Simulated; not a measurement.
# Relaxation around H on the O site in VO₂F

H on the O site in VO₂F, a crystal with space group Cc: neutral, in a supercell of 64 atoms whose total spin moment was set to 1 μB. The atoms were relaxed with PBEsol.

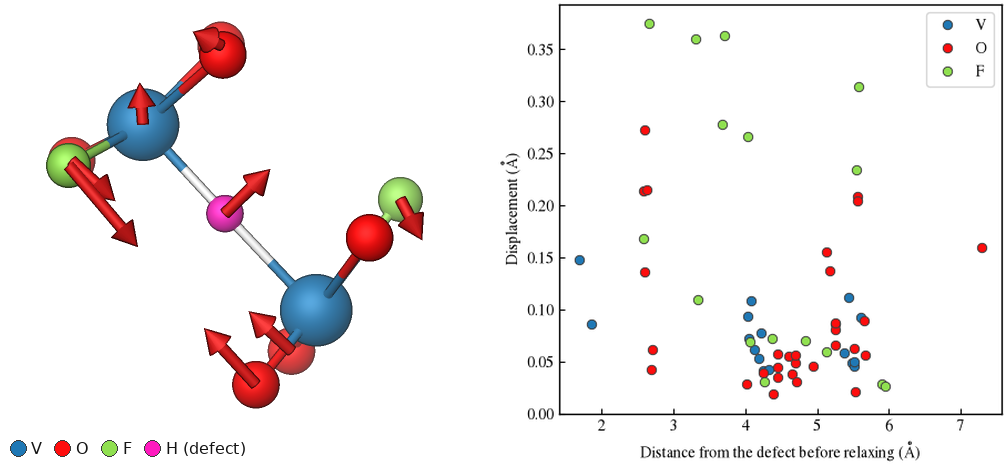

Left: the surroundings of the defect before relaxing, with arrows 4 times as long as the displacements. Right: how far each other atom moves.

The nearest neighbours of the H atom are two V. Some of them move toward it and others away: V from 1.69–1.85 Å to 1.80–1.81 Å. H itself leaves the site's centre by 0.23 Å. The largest displacement of another atom is 0.38 Å; beyond 5.1 Å, half the shortest distance between a defect and its periodic image, no atom moves by more than 0.32 Å.

The run (relaxation of atoms, PBEsol, spin-polarised, V16HO31F16, 64 atoms, k-mesh 1×1×1, cutoff 420 eV) took 11 min on 4 threads of Arm Neoverse V1, shared host.
